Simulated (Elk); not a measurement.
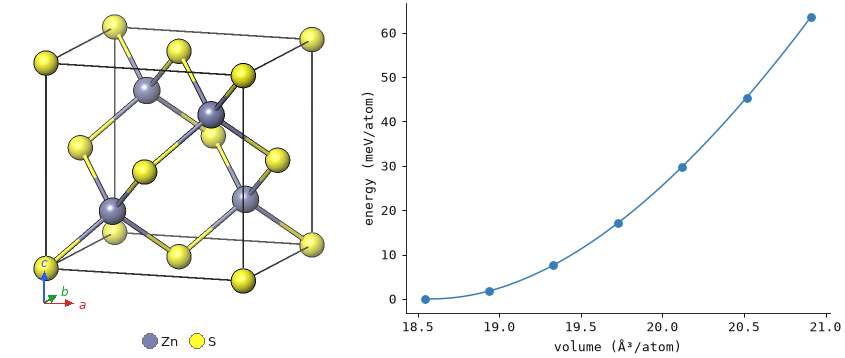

Plotted: energy against volume for ZnS, space group F-43m (No. 216). The conventional cell is drawn beside the plot.

Cell as given: a = 3.821 Å, b = 3.821 Å, c = 3.821 Å, α = 60.00°, β = 60.00°, γ = 60.00°; 2 atoms.

Computed with Elk 11.2.3 (patched build): all-electron LAPW DFT, no spin polarisation; energies at scaled volumes of the given cell, shape and fractions fixed, counted from the fit's minimum, third-order Birch-Murnaghan fit. Level: LDA.

- k mesh: 9×9×9
- occupations: Fermi–Dirac
- smearing width: 0.05 eV
- potentials: APW+lo converged
- program settings: rgkmax 10

Q: What equilibrium volume and bulk modulus follow from the curve?

A: A third-order Birch–Murnaghan fit gives V0 = 18.58 Å³/atom, B0 = 86.6 GPa and B′ = 4.5.

Caveats: the fit and the printed pressures don't fully agree, or the minimum lies near the end of the range.

The LDA equation of state behind this (2 atoms in its input) took 24 min on 4 threads of Intel Xeon at 2.5 GHz (Skylake/Cascade Lake). Launch command: `OMP_NUM_THREADS=4 elk`. The host was shared with other jobs.
